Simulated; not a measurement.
## Single-point calculation of Rh

Rh (Fm-3m, 1 atom in the cell), computed with DFT, PBE, plane waves, PAW, no spin polarisation.

The structure derives from an entry of the Crystallography Open Database. Some settings of this run were made unusual or wrong on purpose. Figures and captions count atoms from 1; the log counts them from 0 in places.

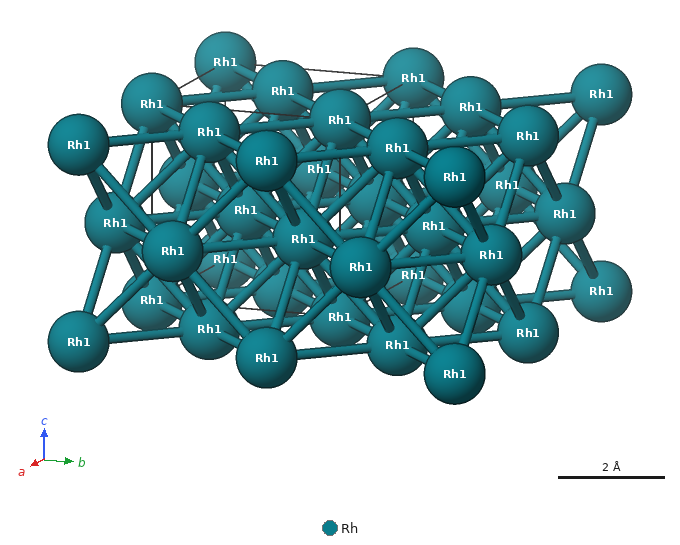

Figure 1. The input geometry (ball-and-stick view of the cell 4 times as large as that of the calculation, set on its symmetry axes, repeated 2 × 2 × 1, seen slightly off an axis; atoms are numbered from 1 in the order of the input).

The input:
```yaml
crystal:
  lattice:
    - [0.0, 1.915, 1.915]
    - [1.915, 0.0, 1.915]
    - [1.915, 1.915, 0.0]
  atoms:
    - { symbol: Rh, position: [0.0, 0.0, 0.0] }
hamiltonian:
  xc: pbe
  pseudopotentials: { kind: paw }
basis:
  ecutwfc: 60
kpoints:
  mp_grid: { grid: [14, 14, 14] }
scf:
  occupations: { method: fermi_dirac, width: 0.05 }
  lower_state_search: "off"
  max_iter: 50
output:
  forces: true
  stress: true
```

Run on 2 threads of Arm Neoverse N1, 24 GiB of memory available, shared host.

Command:
```bash
dft run input.yaml --threads 2 --pin off --max-ram 5120MiB --backend cpu --events-out ev --progress --plain --runs-dir out
```

The program's output:
```
Warning: basis.ecutwfc = 60 eV is below the records' recommended 420 eV, and the density's cutoff is lower with it unless basis.ecutrho_ratio is high enough to keep the records' density cutoff: compare with a run at a higher cutoff
Engine: dft, aarch64-unknown-linux-gnu
Pseudopotentials: kind: paw
Pseudopotential: Rh, paw, valence charge 17, recommended cutoff 420 eV (normal), Rh.paw
Functional definition: PBE
  parameter kappa = 0.804
  parameter beta = 0.06672455060314922
  exchange = pbe_x(kappa = kappa, mu = beta*pi^2/3)
  correlation = pbe_c(beta = beta)
Crystal: 1 atoms, lattice volume = 14.045 Å³
Basis set: ecut = 60 eV, 15 PW (Γ), exchange–correlation on 16×16×16 points (8 copies of the dense FFT grid, shifted against one another)
Bands: 12, of which v1, the nominal top of the filled ones, is band 9 counted from 1 (8 counted from 0)
Symmetry: 48 space group operations
Space group: Fm-3m (ITA 225), of the structure as read, at distance tolerance 2.4e-5 Å
k-points: 104 of 2744
Non-local potential: Rh, projectors of the file, l = 0: 3, l = 1: 2, l = 2: 2, l = 3: 1
PAW form: soft (Blöchl's): semilocal exchange-correlation on the pseudo side does not see the compensation charge
PAW one-centre angular grid: Rh, 590 points (default); XC on 64 Gauss nodes
Initial density: superposition of atomic densities (neutral atoms: chi_scale 0, normalization atom), corrected by the library's trained network
Initial wavefunctions: pseudopotential atomic-orbital guess
Functional: x = pbe(κ = 0.804, μ = 0.2195149727645171), c = pbe(β = 0.06672455060314922)
SCF iter   1: F=—  HF=-6100.383335 eV  |F-HF|=—  |Δ(HF+E_count)|=         —  Δρ=1.76e0  dr2=3.64e2  ethr=1.77e-3  ⟨swp⟩=1.0  Hψ=1553  notcnv=0
preconditioner: auto → none  [metal: Δε(μ)=0.039 eV  Ē_g=14.861 eV  σ=0.050 eV  W_gap=0.19  n_scr=0 (ndim 8)  ℏωp=29.7 eV  f_vac=0.000  D(μ)=0.53/eV (n_scr^D=0)]
SCF iter   2: F=—  HF=-5881.983771 eV  |F-HF|=—  |Δ(HF+E_count)|=    2.18e2  Δρ=8.55e-1  dr2=8.10e1  ethr=1.77e-3  ⟨swp⟩=1.0  Hψ=1553  notcnv=0
SCF iter   3: F=—  HF=-5819.706783 eV  |F-HF|=—  |Δ(HF+E_count)|=    6.23e1  Δρ=3.36e-2  dr2=7.16e-2  ethr=1.77e-3  ⟨swp⟩=1.3  Hψ=1792  notcnv=0
SCF iter   4: F=—  HF=-5819.676295 eV  |F-HF|=—  |Δ(HF+E_count)|=   3.05e-2  Δρ=2.59e-3  dr2=4.27e-4  ethr=4.21e-4  ⟨swp⟩=1.1  Hψ=1522  notcnv=0
SCF iter   5: F=—  HF=-5819.676137 eV  |F-HF|=—  |Δ(HF+E_count)|=   1.58e-4  Δρ=2.34e-4  dr2=2.73e-6  ethr=2.51e-6  ⟨swp⟩=1.1  Hψ=1338  notcnv=0
SCF iter   6: F=—  HF=-5819.676008 eV  |F-HF|=—  |Δ(HF+E_count)|=   1.28e-4  Δρ=8.26e-6  dr2=4.81e-9  ethr=5.88e-10  ⟨swp⟩=2.6  Hψ=2823  notcnv=0
SCF iter   7: F=-5819.676008 eV  HF=-5819.676008 eV  |F-HF|=2.82e-11  |Δ(HF+E_count)|=   1.37e-9  Δρ=6.69e-7  dr2=4.83e-11  ethr=2.83e-11  ⟨swp⟩=1.2  Hψ=2936  notcnv=0
SCF 1 converged in 7 iterations: F = -5819.676008 eV  dr2 = 4.83e-11
  greatest PAW one-centre occupation: 1.391 electrons in one spin orbital (limit 2), on the Rh atom at site 0 (counted from 0), in its partial waves of l = 1
```

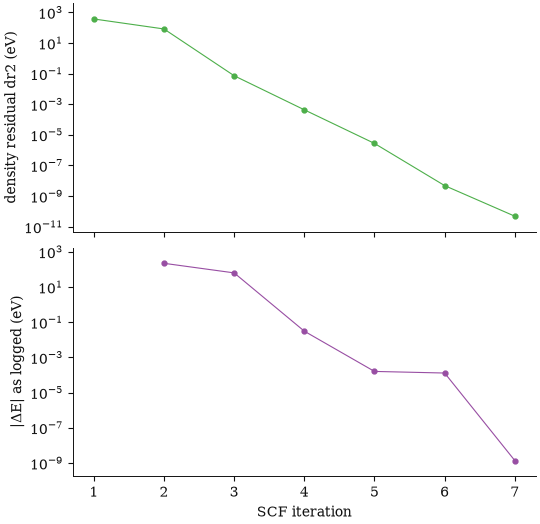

Figure 2. Convergence of the self-consistent field: density residual dr2 and size of the energy change against the SCF iteration. The residual falls at every step.

```
SCF converged after 7 iterations
Free energy (F): -5819.676008 eV
Harris-Foulkes:  -5819.676008 eV  (|F-HF|=2.82e-11)
Internal energy: -5819.672575 eV  (E = F + TS)
E sigma→0 (E₀):  -5819.674292 eV
Entropy (-TS):   -0.003433 eV (-3.433 meV/atom)
Fermi energy:    39.578454 eV
--- Per-component energies (eV) ---
  E_band       = 16.062259
  E_kinetic    = 504.329934
  E_local      = -260.417050  (includes V_loc(G=0)·N_el)
  E_nonlocal   = 13.701282
  E_hartree    = 39.179167
  E_xc         = -238.216441
  E_vxc        = -302.910578  (∫ρ·V_xc dr)
  E_paw        = -3387.389696  (= ΣΔE_a)
  E_vpaw       = -16.987424  (= ΣTr[D̂ρ^β])
  E_aug_tail   = -0.012218  (compensation charges beyond the density's cutoff)
  E_ewald      = -2490.847553
  E_smearing   = -0.003433  (= −TS)
  E_closure    = -0.000000  (closes the sum)
  Σ components = -5819.676008   (vs F -5819.676008, Δ=0.00e0)
--- Forces (eV/Å), atoms counted from 1 ---
  atom   1  Rh    -0.00000000     0.00000000     0.00000000
  max |Σ_I F_I| component: 1.56e-31 eV/Å
--- Stress (GPa, compression-positive) ---
    -6766.972489      -0.000000       0.000000
       -0.000000   -6766.972489       0.000000
        0.000000       0.000000   -6766.972489
  P = ⅓ Tr σ = -6766.9725 GPa (-67669.725 kbar)
```

What the run reported:

| quantity | value |
| --- | --- |
| outcome | converged |
| space group (tolerance 0.01 Å) | Fm-3m (225) |
| electrons treated | 17 |
| free energy | −5819.6760 eV |
| Fermi energy | 39.578 eV |
| pressure | −6766.97 GPa |
| largest force (length of the vector) | under 0.001 eV/Å |
| peak memory | 0.23 GiB |

Diagnosis:

Some settings of this run were drawn to be unusual or wrong. It converged; results that depend on the unusual settings are not reference values. Warnings of the run: the cutoff is below the recommended one.

The run behind this took 0.42 s of wall time on 2 threads of Arm Neoverse N1. The machine was shared, and the program was a development build.
